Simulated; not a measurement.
# Single-point calculation of C$_{2}$H$_{5}$BN (charge −1)

The run: single-point calculation of C$_{2}$H$_{5}$BN, charge −1. Method and program: RKS PBE0-D4/def2-TZVPPD.

The geometry comes from this level: PBE0-D4/def2-TZVPD.

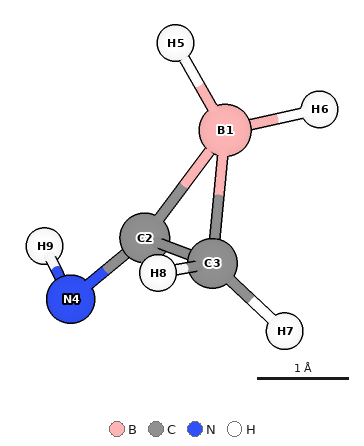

The structure (ball-and-stick view, seen at a tilt; atoms are numbered from 1 in the order of the input).

The input
```yaml
crystal:
  periodic: [false, false, false]
  atoms:
    - {symbol: B, position_ang: [-0.146437, 0.644371, -0.813030]}
    - {symbol: C, position_ang: [-0.141134, 0.032269, 0.615604]}
    - {symbol: C, position_ang: [0.484301, -0.833122, -0.406393]}
    - {symbol: N, position_ang: [-0.339343, -0.082025, 1.872436]}
    - {symbol: H, position_ang: [0.636883, 1.544936, -1.061789]}
    - {symbol: H, position_ang: [-1.195589, 0.660369, -1.433956]}
    - {symbol: H, position_ang: [-0.047198, -1.755121, -0.650790]}
    - {symbol: H, position_ang: [1.563335, -0.978052, -0.322173]}
    - {symbol: H, position_ang: [-0.814817, 0.766373, 2.200089]}
basis:
  gaussian: {orbitals: "def2-TZVPPD.json"}
total_charge: -1
hamiltonian: {xc: pbe0, dispersion: d4}
output: {orbitals: {seedname: orbitals}}
```

Machine: 2 threads of Intel Xeon, 11 GiB of memory available, shared host.

Launched with:
```bash
dft run in.yaml --threads 2 --pin off --events-out ev --progress --plain --max-ram 4352MiB
```

The program's output
```
Functional definition: PBE0
  name "PBE0"
  cite "Adamo & Barone, J. Chem. Phys. 110, 6158 (1999) doi:10.1063/1.478522"
  cite "Perdew, Burke & Ernzerhof, Phys. Rev. Lett. 77, 3865 (1996) doi:10.1103/PhysRevLett.77.3865"
  parent pbe
  parameter a = 0.25
  parameter kappa = 0.804
  parameter beta = 0.06672455060314922
  exchange = (1 - a)*pbe_x(kappa = kappa, mu = beta*pi^2/3) + a*exact_x
  correlation = pbe_c(beta = beta)
987 factors; their error is unknown
mean field evaluation 1: about -4313.7745 eV, gradient 3.7e1 eV
mean field evaluation 2: about -4311.8788 eV, gradient 4.5e1 eV
mean field evaluation 4: about -4317.3344 eV, gradient 2.9e0 eV
mean field evaluation 8: about -4317.3493 eV, gradient 5.0e-1 eV
mean field -4317.34960638 eV, -158.6596716299 hartree, gradient 6.0e-5 eV, S^2 0.000000; 0 other end points of the search recorded, 0 dependent functions left out
reference -4317.34964782 eV, -158.6596731528 hartree; 15, 15 occupied and 218, 218 virtual orbitals, 987 factors
Total energy: -4317.49130086 eV, -158.6648788058 hartree
```

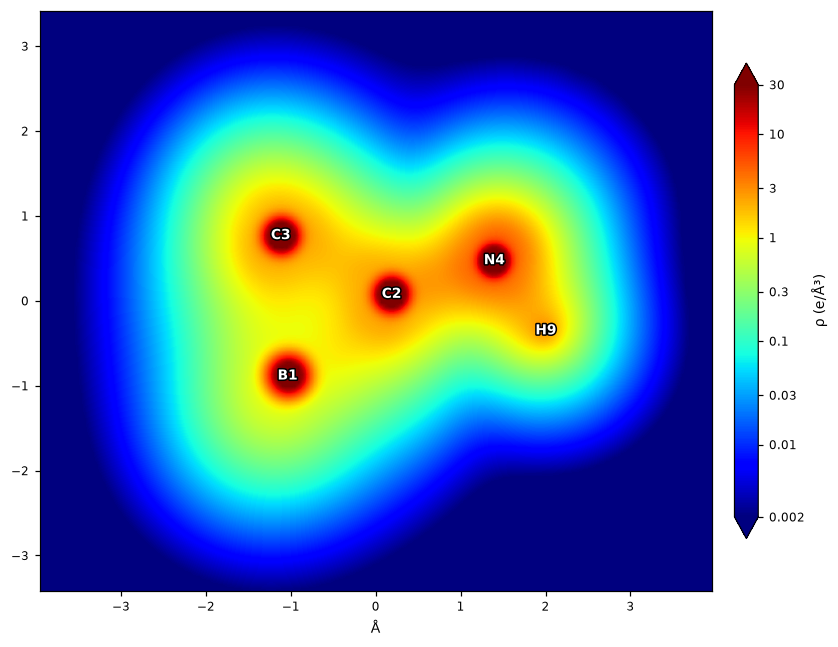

Total electron density on the plane of atoms C2, N4 and H9. C–B (1.55 Å): ρ is about 1.3 e/Å³ halfway. N–H (1.03 Å): ρ at the midpoint is about 2.8 e/Å³, with its minimum of 2.2 e/Å³ about 0.8 Å from N. C–B (1.66 Å): ρ is about 1.1 e/Å³ halfway.

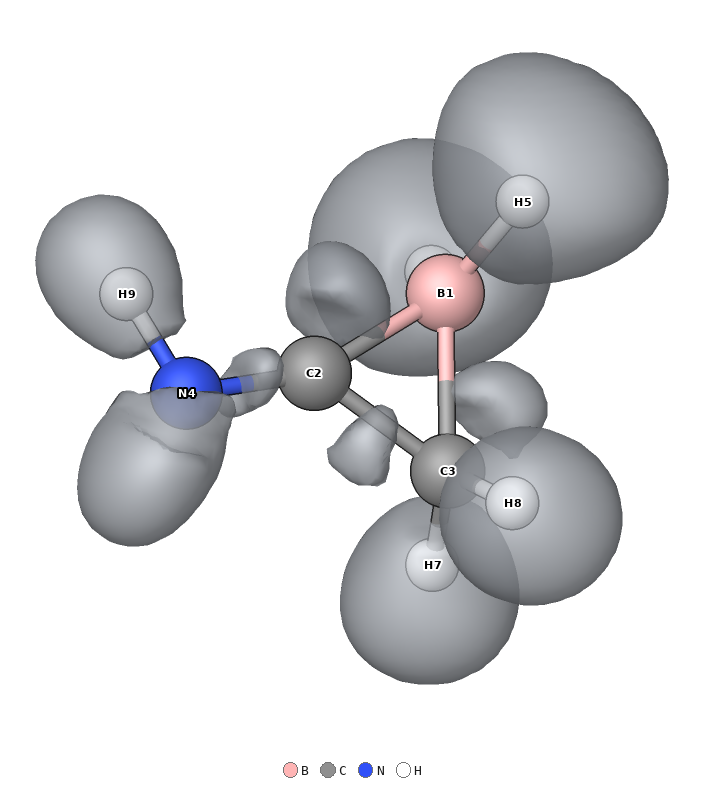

Isosurface of the ELF at 0.85 (grey), seen at an oblique angle. Core shells and regions of very low density are left out. Along the contacts the grid gives the following. C–N (1.28 Å): the ELF peaks at about 0.90 between the atoms (a double or triple bond). C–C (1.48 Å): the ELF peaks at about 0.90 between the atoms (localised, shared-pair bonding).

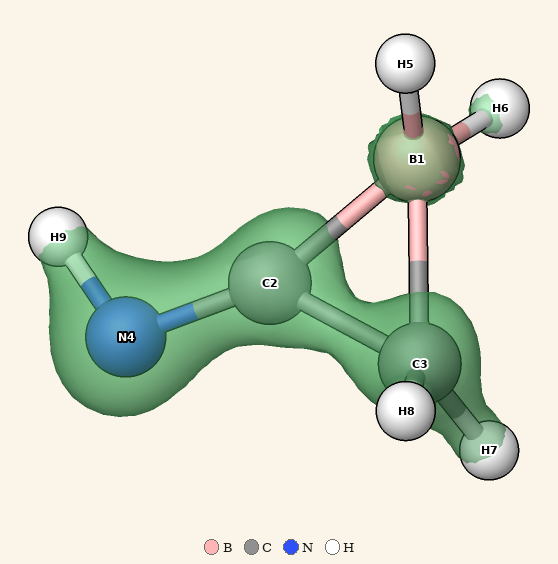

Isosurface of the total electron density at 1.5 e/Å³ (green), seen at a tilt. At this value the surface falls into four separate pieces. It is pinched off along the C–B (1.55 Å) contacts. On the grid the lowest density along these lines, outside the cores, is 2.6 e/Å³ (C–N, 1.28 Å), 1.8 e/Å³ (C–C, 1.48 Å), 1.1 e/Å³ (C–B, 1.55 Å) and 2.2 e/Å³ (N–H, 1.03 Å).

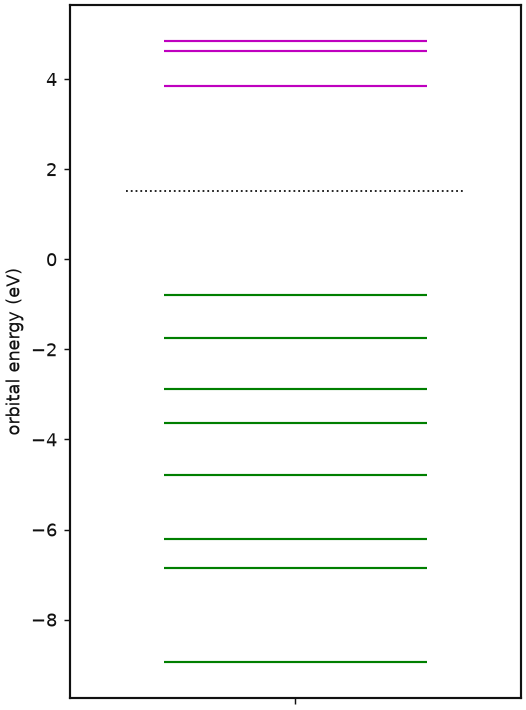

Orbital energies near the frontier; the dotted line parts filled from empty levels, and levels within 0.02 eV of each other stand side by side. Highest filled −0.79 eV, lowest empty 3.84 eV, 4.63 eV apart.

Results in brief

- outcome: converged
- total energy: −4317.4913 eV
- mean-field energy: −4317.3496 eV
- dispersion energy: −0.1417 eV
- SCF solution under orbital rotations: stable
- HOMO: −0.79 eV
- LUMO: 3.84 eV
- wall time: 1.8 s (CPU time 3.4 s)
- peak memory: 0.49 GiB
